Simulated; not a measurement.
# MnBr2: orbital moments and g values

Aim: the g tensor that the resonance of MnBr2 should show and the anisotropy of its spins, with the hyperfine coupling at the magnetic ion.

Main program and level: unnamed code; DFT, PBE+U, plane-wave PAW, PAW set soft_2, collinear spin, scalar-relativistic.

The database entry behind the starting cell has ideal inner coordinates that were not refined, so it need not match the best structure at ambient conditions.

### Step 1. The starting structure

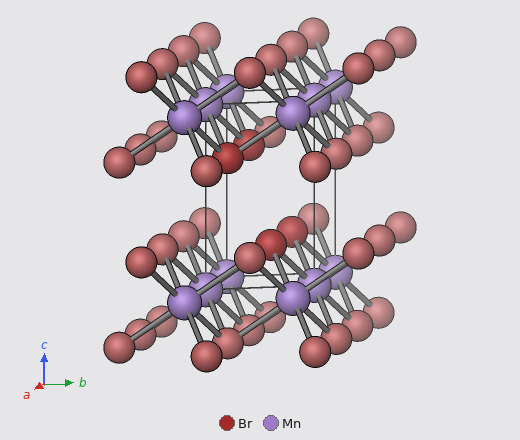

Start, viewed slightly off an axis; bromine red, manganese light purple. 2×1×1 cells are drawn. Some periodic images of atoms are drawn too.

The structure is an entry of the Crystallography Open Database.

The primitive cell that is run holds one Mn ion, whose images are parallel to it.

### Step 2. Ground state and spin-orbit pass

One collinear run gives the spin density, also at the nuclei; a second pass then couples the two spin channels by spin-orbit coupling for several directions of the moment, which gives orbital moments and direction energies. U = 4 eV on Mn is meant to offset the tendency of semilocal functionals to spread the spin.

Contents of input.yaml:

```yaml
crystal:
  lattice:
    - [3.82, 0.0, 0.0]
    - [-1.91, 3.3082170425, 0.0]
    - [0.0, 0.0, 6.19]
  atoms:
    - { symbol: Br, position: [0.6666666667, 0.3333333333, 0.75] }
    - { symbol: Br, position: [0.3333333333, 0.6666666667, 0.25] }
    - { symbol: Mn, position: [0.0, 0.0, 0.0], spin: 5.0 }
magnetization:
  spin_polarized: true
kpoints:
  mp_grid: { grid: [5, 5, 3] }
scf:
  lower_state_search: "off"
  occupations: { method: fermi_dirac, width: 0.01 }
hamiltonian:
  xc: pbe
  hubbard: [{ species: Mn, l: d, u_eff: 4 }]
output:
  efg:
    contact_densities: true
    quadrupole_moments_barn: { Br: 0.2579, Mn: 0.33 }
  forces: true
  eigenstates:
    nscf_kmesh: { grid: [5, 5, 3] }
    top_band: c45
    magnetocrystalline_anisotropy:
      directions:
# [... lines on directions and stored grids left out ...]
```

Run with:

```
$ dft run input.yaml --threads 2 --pin off --max-ram 5120MiB --backend cpu --events-out ev --progress --plain --runs-dir out
```

Numbers of over 12 decimals in the logs are rounded to 6 here.

The log of the run:

```text
[...]
Engine: dft, x86_64-unknown-linux-gnu
Pseudopotentials: kind: paw
Pseudopotential: Br, paw, valence charge 7, recommended cutoff 420 eV (normal), Br.paw
Pseudopotential: Mn, paw, valence charge 15, recommended cutoff 420 eV (normal), Mn.paw
Functional definition: PBE
  parameter kappa = 0.804
  parameter beta = 0.066725
  exchange = pbe_x(kappa = kappa, mu = beta*pi^2/3)
  correlation = pbe_c(beta = beta)
Crystal: 3 atoms, lattice volume = 78.225 Å³
Basis set: ecut = 420 eV, 1521 PW (Γ), exchange–correlation on 54×54×90 points (8 copies of the dense FFT grid, shifted against one another)
Bands: 21, of which v1, the nominal top of the filled ones, is band 15 counted from 1 (14 counted from 0)
Symmetry: 12 space group operations
Space group: P-3m1 (ITA 164), of the structure as read, at distance tolerance 4.3e-5 Å
Magnetic group: BNS 164.85 (UNI 1315), of the structure as read, at distance tolerance 4.3e-5 Å
k-points: 12 of 75
Non-local potential: Br, projectors of the file, l = 0: 2, l = 1: 2, l = 2: 2
Non-local potential: Mn, projectors of the file, l = 0: 3, l = 1: 2, l = 2: 3, l = 3: 1
PAW form: soft (Blöchl's): semilocal exchange-correlation on the pseudo side does not see the compensation charge
PAW one-centre angular grid: Br, 110 points (default); XC on 64 Gauss nodes
PAW one-centre angular grid: Mn, 590 points (default); XC on 64 Gauss nodes
Initial density: superposition of atomic densities (chi_scale 0.1, normalization cell, long waves kept (reshape's long-wave potential 0.18 eV rms))
Starting moments: Σ|m| = 5 μB on 1 of 3 sites
Initial wavefunctions: pseudopotential atomic-orbital guess
Functional: x = pbe(κ = 0.804, μ = 0.219515), c = pbe(β = 0.066725)
SCF iter   1: F=—  HF=-9472.135858 eV  |F-HF|=—  |Δ(HF+E_count)|=         —  Δρ=2.44e-1 (↑6.54e-2 ↓2.44e-1)  dr2=1.04e2  dr2_m=6.57e0  M=2.241 μB ∫|m|=2.328 μB  β_m=0.30  ethr=3.10e-3  ⟨swp⟩=6.5  Hψ=2569  notcnv=0
preconditioner: auto → Resta (q_TF=auto, 2.312 Å⁻¹)  ε∞=4.5  [insulator: Δε(μ)=0.042 eV  Ē_g=10.237 eV  σ=0.010 eV  W_gap=0.78  n_scr=22 (ndim 8)  ℏωp=19.2 eV  f_vac=0.023  D(μ)=2.73/eV (n_scr^D=22)  ε∞_Penn≈4.5]
spin=Collinear: Resta preconditioning applied to the charge; magnetization (m = ρ↑ − ρ↓) channel mixes plain (no charge-response kernel on spin).
SCF iter   2: F=—  HF=-9468.418982 eV  |F-HF|=—  |Δ(HF+E_count)|=    3.72e0  Δρ=6.10e-2 (↑6.10e-2 ↓3.38e-2)  dr2=4.84e0  dr2_m=1.61e-1  M=5.000 μB ∫|m|=5.000 μB  β_m=0.30  ethr=3.10e-3  ⟨swp⟩=4.0  Hψ=1486  notcnv=0  defer=33
SCF iter   3: F=—  HF=-9467.157604 eV  |F-HF|=—  |Δ(HF+E_count)|=    1.26e0  Δρ=2.38e-2 (↑2.38e-2 ↓2.20e-2)  dr2=1.26e0  dr2_m=6.88e-3  M=5.000 μB ∫|m|=5.000 μB  β_m=0.30  ethr=3.10e-3  ⟨swp⟩=3.4  Hψ=1213  notcnv=0  defer=22
Mixer restart at iter 3: flushing history
spin-set hold released at iteration 3 (the charge has settled, or the pull on large starting moments outlasts its swing): the magnetisation degrees of freedom join the quasi-Newton model from the next iteration; the mixer history was flushed
SCF iter   4: F=—  HF=-9466.886101 eV  |F-HF|=—  |Δ(HF+E_count)|=   2.72e-1  Δρ=1.30e-2 (↑7.15e-3 ↓1.30e-2)  dr2=2.79e-1  dr2_m=1.35e-2  M=5.000 μB ∫|m|=5.000 μB  β_m=0.41  ethr=3.10e-3  ⟨swp⟩=2.2  Hψ=916  notcnv=0  defer=29
SCF iter   5: F=—  HF=-9466.893911 eV  |F-HF|=—  |Δ(HF+E_count)|=   7.81e-3  Δρ=4.84e-3 (↑4.18e-3 ↓4.84e-3)  dr2=3.45e-2  dr2_m=8.83e-3  M=5.000 μB ∫|m|=5.001 μB  β_m=0.67  ethr=9.64e-4  ⟨swp⟩=2.8  Hψ=967  notcnv=0  defer=30
SCF iter   6: F=—  HF=-9466.911470 eV  |F-HF|=—  |Δ(HF+E_count)|=   1.76e-2  Δρ=6.68e-4 (↑5.21e-4 ↓6.68e-4)  dr2=1.12e-3  dr2_m=2.38e-5  M=5.000 μB ∫|m|=5.001 μB  β_m=0.77  ethr=1.19e-4  ⟨swp⟩=3.0  Hψ=1002  notcnv=0  defer=30
SCF iter   7: F=—  HF=-9466.912405 eV  |F-HF|=—  |Δ(HF+E_count)|=   9.35e-4  Δρ=2.12e-4 (↑2.11e-4 ↓2.12e-4)  dr2=1.85e-4  dr2_m=5.44e-7  M=5.000 μB ∫|m|=5.001 μB  β_m=0.88  ethr=3.86e-6  ⟨swp⟩=2.5  Hψ=824  notcnv=0  defer=29
SCF iter   8: F=—  HF=-9466.912641 eV  |F-HF|=—  |Δ(HF+E_count)|=   2.36e-4  Δρ=5.14e-5 (↑5.14e-5 ↓5.07e-5)  dr2=1.53e-5  dr2_m=1.83e-8  M=5.000 μB ∫|m|=5.001 μB  β_m=0.94  ethr=6.39e-7  ⟨swp⟩=2.0  Hψ=820  notcnv=0  defer=29
SCF iter   9: F=—  HF=-9466.912672 eV  |F-HF|=—  |Δ(HF+E_count)|=   3.07e-5  Δρ=3.28e-5 (↑3.28e-5 ↓1.85e-5)  dr2=1.37e-6  dr2_m=7.20e-8  M=5.000 μB ∫|m|=5.001 μB  β_m=0.97  ethr=5.29e-8  ⟨swp⟩=2.0  Hψ=837  notcnv=0  defer=29
iter 10 met the thresholds in force, and the SCF goes on: an eigenvalue changes by 0.56 meV, over its tolerance of 0.50 meV (output.eigenvalues, Limitations)
SCF iter  10: F=-9466.912674 eV  HF=-9466.912673 eV  |F-HF|=2.13e-7  |Δ(HF+E_count)|=   1.94e-6  Δρ=4.09e-6 (↑4.08e-6 ↓4.09e-6)  dr2=6.69e-8  dr2_m=1.33e-9  M=5.000 μB ∫|m|=5.001 μB  β_m=0.99  ethr=3.45e-10  ⟨swp⟩=11.9  Hψ=4199  notcnv=0
SCF iter  11: F=-9466.912674 eV  HF=-9466.912674 eV  |F-HF|=6.92e-9  |Δ(HF+E_count)|=   2.40e-7  Δρ=1.72e-6 (↑1.72e-6 ↓1.28e-6)  dr2=7.15e-9  dr2_m=1.48e-10  M=5.000 μB ∫|m|=5.001 μB  ethr=2.31e-10  ⟨swp⟩=7.1  Hψ=3082  notcnv=0
SCF 1 converged in 11 iterations: F = -9466.912674 eV  dr2 = 7.15e-9
  greatest PAW one-centre occupation: 1.003 electrons in one spin orbital (limit 2), on the Mn atom at site 2 (counted from 0), in its partial waves of l = 1
NSCF: frozen V_eff on 12 k-points
Magnetocrystalline anisotropy: 0 of 12 k-points coupled
Magnetocrystalline anisotropy: 12 of 12 k-points coupled
SCF converged after 11 iterations
an eigenvalue changed by more than its tolerance at an iteration that met the thresholds in force, so the SCF went on 1 time: the last check found none over its tolerance
Magnetization: 5.0000 μB (17.0000 up, 12.0000 down)
Absolute magnetization: 5.0005 μB (∫|ρ↑−ρ↓|, with the PAW one-centre terms)
Spin contamination: 0.0092 ħ² per cell (⟨S²⟩ above its minimum at these occupations)
Per-site moments (μB) at R_I (Å): [(0.058110, 1.111371), (0.058110, 1.111371), (4.554664, 1.111371)]
Free energy (F): -9466.912674 eV
Harris-Foulkes:  -9466.912674 eV  (|F-HF|=6.92e-9)
Internal energy: -9466.912674 eV  (E = F + TS)
E sigma→0 (E₀):  -9466.912674 eV
Fermi energy:    6.376031 eV
[...]
--- Forces (eV/Å), atoms counted from 1 ---
  atom   1  Br     0.00000000     0.00000000     0.00558721
  atom   2  Br     0.00000000    -0.00000000    -0.00558721
  atom   3  Mn    -0.00000000    -0.00000000     0.00000000
  max |Σ_I F_I| component: 8.67e-19 eV/Å
--- PAW observables at the nuclei: V_zz in 10²¹ V/m², potentials from the cell's mean, atoms counted from 1 ---
  atom   1  Br V_zz =    -1.701311   η = 0.0000   by run symmetry: allowed   C_q = -10.6094 MHz
            electrostatic potential = -4907.333530 V   contact ρ = 293242.798291 e/Å³   contact ρ_s (e/Å³): all electrons +1.949372, valence +1.861242
  atom   2  Br V_zz =    -1.701311   η = 0.0000   by run symmetry: allowed   C_q = -10.6094 MHz
            electrostatic potential = -4907.333530 V   contact ρ = 293242.798291 e/Å³   contact ρ_s (e/Å³): all electrons +1.949372, valence +1.861242
  atom   3  Mn V_zz =    +0.060799   η = 0.0000   by run symmetry: allowed   C_q = +0.4851 MHz
            electrostatic potential = -3025.290571 V   contact ρ = 87781.357734 e/Å³   contact ρ_s (e/Å³): all electrons -2.977487, valence +6.608842
--- Band table (eV; the first three rows and the last of 24) ---
[...]
Occupation matrices written to <dir>
```

Run time: 32 s. Hardware: 2 threads of Intel Xeon Platinum 8375C at 2.90GHz (Ice Lake), shared host; peak memory 0.46 GiB; 61 s of CPU time.

The cell carries 5.00 μB, S = 5/2 on each ion. Mn (atom 3) has 6 Br at 2.69 Å round it and 4.55 μB in its sphere.

From the anisotropy table, summed over the spheres:

| direction | energy (meV) | orbital moment (μB) | on atom 3 (μB) |
| --- | --- | --- | --- |
| [1 0 0] | 0.0000 | 0.0045 | 0.0051 |
| [0 1 0] | 0.0000 | 0.0045 | 0.0051 |
| [0 0 1] | -0.0230 | 0.0044 | 0.0053 |
| [1 1 0] | 0.0000 | 0.0045 | 0.0051 |
| [1 0 1] | -0.0116 | 0.0044 | 0.0052 |
| [0 1 1] | -0.0117 | 0.0044 | 0.0052 |
| [1 1 1] | -0.0077 | 0.0045 | 0.0052 |

With g(n) = 2.0023 + L(n)/S, L and S summed over the cell's ions (S = 5/2), fitted to a symmetric tensor and averaged over the point group, the principal values are:

g = 2.0041, isotropic.

The direction energies per ion, fitted to a tensor and divided by S(S − 1/2), give D = -0.0372 cm⁻¹ (-1.11 GHz).

Contact couplings, A_iso = (4μ₀/3h) μB g_N μN ρ_s(0)/2S, with the ion's S:

| atom | nucleus | atoms with this value | A_iso (MHz) |
| --- | --- | --- | --- |
| 3 | ⁵⁵Mn | 1 | -97.4 |
| 1 | ⁸¹Br | 2 | 69.9 |

The ion's own value rests on core polarisation and comes out too small in this program at this level.

### Step 3. Levels and settings side by side

No level is known beforehand to be right for these quantities, so the functional, U, numerical settings and the datasets are varied. All functionals run on PAW datasets made for PBE.

Times are on 2 threads of Intel Xeon Platinum 8375C at 2.90GHz (Ice Lake), shared host.

| run | mesh | time | moment (μB) | g₁ | g₂ | g₃ | D (MHz) | A_iso ⁵⁵Mn (MHz) | A_iso ⁸¹Br (MHz) |
| --- | --- | --- | --- | --- | --- | --- | --- | --- | --- |
| PBE+U Mn 4 eV | 5×5×3 | 32 s | 5.00 | 2.0041 | 2.0041 | 2.0041 | -1115 | -97.4 | 69.9 |
| PBE | 5×5×3 | 30 s | 5.00 | 2.0080 | 2.0081 | 2.0082 | -1267 | -98.5 | 80.6 |
| LDA | 5×5×3 | 10 s | 5.00 | 2.0094 | 2.0095 | 2.0095 | -1259 | -92.6 | 74.2 |
| r2SCAN | 5×5×3 | 16 s | 5.00 | 2.0053 | 2.0054 | 2.0054 | -1111 | -81.7 | 92.2 |
| PBE+U Mn 4 eV, cutoff 750 eV | 5×5×3 | 35 s | 5.00 | 2.0040 | 2.0041 | 2.0041 | -1114 | -97.2 | 69.9 |
| PBE+U Mn 4 eV, JTH datasets | 5×5×3 | 19 s | 5.00 | 2.0034 | 2.0034 | 2.0034 | -1066 | -95.5 | 71.0 |

### Step 4. Summary of results

```json
{"spin": "S = 5/2 on Mn (as for Mn²⁺ high-spin d⁵), 6 Br at 2.69 Å", "g": "2.0041 (mean; the three values lie within 0.0002)", "D": "-0.0372 cm⁻¹ (-1.11 GHz)", "A_iso on Mn, atom 3": "-97.4 MHz (⁵⁵Mn)", "A_iso on Br, atom 1": "69.9 MHz (⁸¹Br)"}
```

**Reading.** As a paramagnet of local spins, MnBr2 has S = 5/2 on each ion and g = 2.0041 (mean; the three values lie within 0.0002), with D = -0.0372 cm⁻¹ (-1.11 GHz) (PBE+U Mn 4 eV); the run puts the contact coupling on Mn at -97 MHz. The shift from the free-electron value is small, as for a half-filled shell without orbital momentum. D < 0: the spin prefers the main axis. The mean g shift is +0.006 at U = 0 eV and +0.002 at U = 4 eV. The run with cutoff 750 eV moves g by less than 0.0001. Over the levels the principal g values move by up to 0.0054. Other datasets (JTH, at their own cutoff of 1290 eV) move it by 0.0007. Over the levels whose D holds up it spans -0.0423 cm⁻¹ (-1.27 GHz) to -0.0371 cm⁻¹ (-1.11 GHz). Orbital moments are counted in the atomic spheres alone. The contact coupling of a d ion comes from core polarisation, which the runs underestimate, at times by more than half, by the functional and perhaps by the program's treatment of the core; the orbital part of the hyperfine coupling isn't included. The parallel pattern is a device, not a claim about the crystal's order. In it the couplings also hold the fields sent by neighbouring ions, which cancel in part in other patterns, so they aren't those of a dilute ion. In a concentrated magnet the direction energies also hold anisotropic exchange, and the dipolar anisotropy, which can be as large as this, is left out, so the crystal's easy axis can differ.

[Logs are printed without paths, hosts, clocks, repeated set-up lines and the standing remarks that a program may print on its own settings, such as how far it seeks lower states.]

[Hosts, paths, dates, database ids (printed as entryN), source tags and the programs' standing remarks are cut or masked in the printed files.]

[A later check with an all-electron program, on Mn²⁺ in one crystal, gave about the same coupling, so for Mn the shortfall against experiment is probably not the program's treatment of the core; other ions were not checked so.]
